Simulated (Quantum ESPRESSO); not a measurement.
# How the atoms of CaC₂ vibrate

CaC₂ (space group R3̄m, No. 166). Drawn is one of the zone-centre modes. The arrows give direction and relative size of each atom's displacement. Modes computed with LDA in Quantum ESPRESSO (a plane-wave cutoff of 1116 eV and 6 × 6 × 6 k-points), at the computed lattice constants.

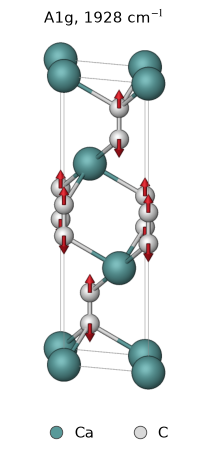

The A1g mode at 1928 cm⁻¹: the Ca atom stays at rest and the C atoms move. It is seen in Raman scattering.

The structure is taken as given: this run doesn't tell whether it is the form that the compound takes at room conditions.

Measured cost of this study's runs, whether or not they are used above (LDA, CaC2, 3 atoms, k-mesh 6×6×6, cutoff 82 Ry), on shared hosts:

| program | run | hardware | wall time |
| --- | --- | --- | --- |
| Quantum ESPRESSO's pw.x | SCF | 4 MPI ranks of Intel Xeon Platinum 8488C (Sapphire Rapids) | 9.8 s |
| Quantum ESPRESSO's ph.x | phonons by linear response | 4 MPI ranks of Intel Xeon Platinum 8488C (Sapphire Rapids) | 8.5 min |
| Quantum ESPRESSO's dynmat.x | zone-centre modes, IR and Raman | 1 thread of Intel Xeon Platinum 8488C (Sapphire Rapids) | 0.66 s |

Each time is that of one step. Some steps read the files of earlier runs, which need not all be listed here.

[This study's Quantum ESPRESSO runs used a patched development version (8.0dev).]
